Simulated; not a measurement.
## GaN: single-point calculation

GaN (2 atoms in the cell), computed with DFT PBE+D3(BJ), scalar-relativistic, plane waves, PAW, no spin polarisation.

The structure was made by swapping elements on the sites of another compound; it need not be a known phase. It belongs to a series of runs on one base structure; here: band edges sought over the zone.

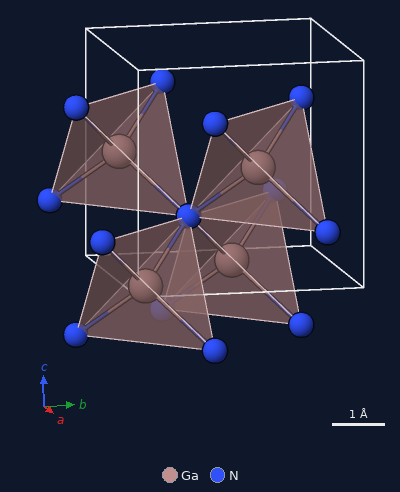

*The structure (polyhedral view of the cell 4 times as large as that of the calculation, set on its symmetry axes, seen slightly off an axis; polyhedra are completed across the faces of the cell).*

Summary

```tsv
quantity	value
outcome	converged
space group (tolerance 0.01 Å)	F-43m (216)
electrons treated	18
free energy	−4168.4072 eV
Fermi energy	10.381 eV
gap on the k-point mesh	1.67 eV
gap on the band path	1.67 eV
pressure	0.06 GPa
largest force (length of the vector)	under 0.001 eV/Å
hardware	1 thread of Intel Xeon (Sapphire Rapids), 32 GiB of memory available, shared host
wall time	2.4 s
peak memory	0.35 GiB
```

The input
```yaml
crystal:
  lattice:
    - [1.5971710865, 0.9221271568, 2.6081694626]
    - [-1.5971710865, 0.9221271568, 2.6081694626]
    - [0.0, -1.8442543135, 2.6081694626]
  atoms:
    - { symbol: Ga, position: [1.0412165, 1.0412165, 1.0412165] }
    - { symbol: "N", position: [0.2912165, 0.2912165, 0.2912165] }
basis:
  ecutwfc: 420
kpoints:
  mp_grid: { grid: [10, 10, 10] }
  band_path: { path: [VBM, CBM], npoints: 2 }
hamiltonian:
  xc: pbe
  dispersion: d3bj
scf:
  occupations: { method: gaussian, width: 0.02 }
output:
  forces: true
  stress: true
  eigenvalues: true
checkpoint:
  read: start.run
  write: ck
  compress: false
  write_wavefunctions: false
  write_every: 100000
```

Launched with:
```bash
dft run input.yaml --threads 1 --pin off --max-ram 2560MiB --backend cpu --events-out ev --progress --plain --runs-dir out
```

Log
```
Engine: dft, x86_64-unknown-linux-gnu
Pseudopotentials: kind: paw
Pseudopotential: Ga, paw, valence charge 13, recommended cutoff 420 eV (normal), Ga.paw
Pseudopotential: N, paw, valence charge 5, recommended cutoff 420 eV (normal), N.paw
Functional definition: PBE
  parameter kappa = 0.804
  parameter beta = 0.06672455060314922
  exchange = pbe_x(kappa = kappa, mu = beta*pi^2/3)
  correlation = pbe_c(beta = beta)
Crystal: 2 atoms, lattice volume = 23.048 Å³
Basis set: ecut = 420 eV, 459 PW (Γ), exchange–correlation on 48×48×48 points (8 copies of the dense FFT grid, shifted against one another)
Bands: 13, of which v1, the nominal top of the filled ones, is band 9 counted from 1 (8 counted from 0)
Symmetry: 24 space group operations
Space group: F-43m (ITA 216), of the structure as read, at distance tolerance 2.8e-5 Å
k-points: 47 of 1000 (time reversal used)
Non-local potential: Ga, projectors of the file, l = 0: 2, l = 1: 2, l = 2: 3, l = 3: 1
Non-local potential: N, projectors of the file, l = 0: 2, l = 1: 2, l = 2: 1
PAW form: soft (Blöchl's): semilocal exchange-correlation on the pseudo side does not see the compensation charge
PAW one-centre angular grid: Ga, 590 points (default); XC on 64 Gauss nodes
PAW one-centre angular grid: N, 110 points (default); XC on 64 Gauss nodes
Initial density: read from a saved state, or passed on in memory by an earlier SCF of this step, an earlier step, the calling program or the single point that the run made first
Initial wavefunctions: pseudopotential atomic-orbital guess
Functional: x = pbe(κ = 0.804, μ = 0.2195149727645171), c = pbe(β = 0.06672455060314922)
iter 1 solved again at ethr=1.66e-8 eV; its pass at ethr=3.10e-3 eV (dr2=2.99e-6 eV) is discarded
SCF iter   1: F=—  HF=-4168.407179 eV  |F-HF|=—  |Δ(HF+E_count)|=         —  Δρ=6.82e-8  dr2=6.85e-13  ethr=1.66e-8  ⟨swp⟩=3.1  Hψ=4995  notcnv=0
eigensolver tolerance schedule: the retry pair's looser diagonalisation over-reported the residual by 4360176.53 of it (diagonalisation noise at an unbounded share of the residual, at the tolerance the schedule requests for it); recorded, not acted on — ethr = c·dr2/N_el stays at c = 1.0e-1
preconditioner: auto → none  [insulator: Δε(μ)=1.672 eV  Ē_g=18.703 eV  σ=0.020 eV  W_gap=1.00  n_scr=8 (ndim 8)  ℏωp=32.8 eV  f_vac=0.001  D(μ)=0.00/eV (n_scr^D=0)  ε∞_Penn≈4.1]
iter 2 did not close the SCF: its close was put off for the readings that it lacked (scf_convergence_deferred on its scf_iter line)
SCF iter   2: F=-4168.407179 eV  HF=-4168.407179 eV  |F-HF|=1.82e-12  |Δ(HF+E_count)|=   2.36e-9  Δρ=2.91e-8  dr2=1.34e-13  ethr=1.00e-12  ⟨swp⟩=2.5  Hψ=1110  notcnv=0
iter 3 did not close the SCF: its close was put off for the readings that it lacked (scf_convergence_deferred on its scf_iter line)
SCF iter   3: F=-4168.407179 eV  HF=-4168.407179 eV  |F-HF|=1.82e-12  |Δ(HF+E_count)|=    0.00e0  Δρ=2.45e-8  dr2=9.42e-14  ethr=1.00e-12  ⟨swp⟩=1.0  Hψ=611  notcnv=0
iter 4 did not close the SCF: its close was put off for the readings that it lacked (scf_convergence_deferred on its scf_iter line)
SCF iter   4: F=-4168.407179 eV  HF=-4168.407179 eV  |F-HF|=0.00e0  |Δ(HF+E_count)|=    0.00e0  Δρ=1.79e-8  dr2=4.88e-14  ethr=1.00e-12  ⟨swp⟩=1.0  Hψ=611  notcnv=0
iter 5 did not close the SCF: its close was put off for the readings that it lacked (scf_convergence_deferred on its scf_iter line)
SCF iter   5: F=-4168.407179 eV  HF=-4168.407179 eV  |F-HF|=9.09e-13  |Δ(HF+E_count)|=    0.00e0  Δρ=9.66e-9  dr2=1.35e-14  ethr=1.00e-12  ⟨swp⟩=1.0  Hψ=611  notcnv=0
SCF iter   6: F=-4168.407179 eV  HF=-4168.407179 eV  |F-HF|=0.00e0  |Δ(HF+E_count)|=  9.09e-13  Δρ=7.10e-9  dr2=7.24e-15  ethr=1.00e-12  ⟨swp⟩=1.0  Hψ=1410  notcnv=0
SCF 1 converged in 6 iterations: F = -4168.407179 eV  dr2 = 7.24e-15
  greatest PAW one-centre occupation: 0.995 electrons in one spin orbital (limit 2), on the Ga atom at site 0 (counted from 0), in its partial waves of l = 2
```

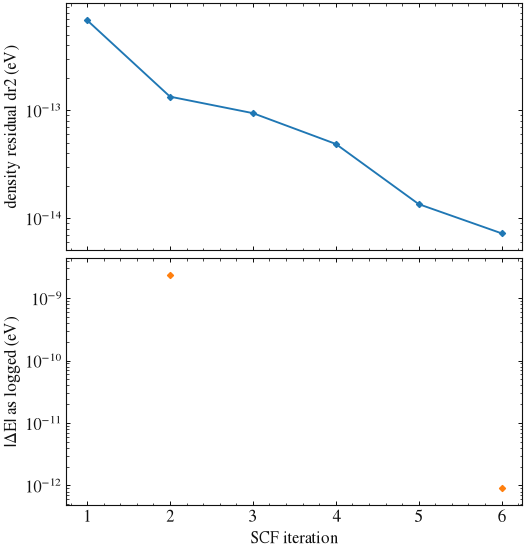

*Convergence of the self-consistent field: density residual dr2 and size of the energy change against the SCF iteration.*

The residual falls at every step.

```
NSCF: frozen V_eff on 16 k-points
NSCF: frozen V_eff on 16 k-points
NSCF: frozen V_eff on 10 k-points
NSCF: frozen V_eff on 2 k-points
NSCF: frozen V_eff on 2 k-points
NSCF: frozen V_eff on 2 k-points
NSCF: frozen V_eff on 2 k-points
NSCF: frozen V_eff on 2 k-points
NSCF: frozen V_eff on 2 k-points
NSCF: frozen V_eff on 3 k-points
SCF converged after 6 iterations
Free energy (F): -4168.407179 eV
Harris-Foulkes:  -4168.407179 eV  (|F-HF|=0.00e0)
Internal energy: -4168.407179 eV  (E = F + TS)
E sigma→0 (E₀):  -4168.407179 eV
Fermi energy:    10.380568 eV
--- Per-component energies (eV) ---
  E_band       = -7.337901
  E_kinetic    = 246.840702
  E_local      = -1955.405354  (includes V_loc(G=0)·N_el)
  E_nonlocal   = 474.287437
  E_hartree    = 899.109133
  E_xc         = -128.713876
  E_vxc        = -134.022329  (∫ρ·V_xc dr)
  E_paw        = -2120.268637  (= ΣΔE_a)
  E_vpaw       = -437.256721  (= ΣTr[D̂ρ^β])
  E_aug_tail   = 0.000101  (compensation charges beyond the density's cutoff)
  E_ewald      = -1583.752017
  E_disp       = -0.504668  (pairwise vdW)
  E_smearing   = -0.000000  (= −TS)
  E_closure    = -0.000000  (closes the sum)
  Σ components = -4168.407179   (vs F -4168.407179, Δ=0.00e0)
--- Forces (eV/Å), atoms counted from 1 ---
  atom   1  Ga     0.00000000    -0.00000000    -0.00000000
  atom   2  N     -0.00000000    -0.00000000     0.00000000
  max |Σ_I F_I| component: 7.86e-17 eV/Å
--- Stress (GPa, compression-positive) ---
        0.059468      -0.000000       0.000000
        0.000000       0.059468      -0.000000
       -0.000000       0.000000       0.059468
  P = ⅓ Tr σ = 0.0595 GPa (0.595 kbar)
--- Band table (eV; the first three rows and the last of 47) ---
  k-point 0: bands = ["-6.3278", "-3.9367", "-3.9367", "-3.9367", "-3.6266", "-3.6266", "9.5443", "9.5443", "9.5443", "11.2166", "19.8119", "19.8119", "19.8119"]
  k-point 1: bands = ["-6.2205", "-3.9235", "-3.9235", "-3.8964", "-3.6279", "-3.6279", "8.4414", "9.4389", "9.4389", "12.0811", "19.3140", "19.9733", "19.9733"]
  k-point 2: bands = ["-5.9526", "-3.8928", "-3.8928", "-3.7287", "-3.6266", "-3.6266", "6.6410", "9.1792", "9.1792", "13.1594", "18.5356", "20.2328", "20.2328"]
  k-point 46: bands = ["-5.3024", "-3.7986", "-3.7567", "-3.6290", "-3.6003", "-1.6830", "3.8218", "5.9862", "6.0190", "15.3596", "17.6746", "20.2066", "20.7021"]
```
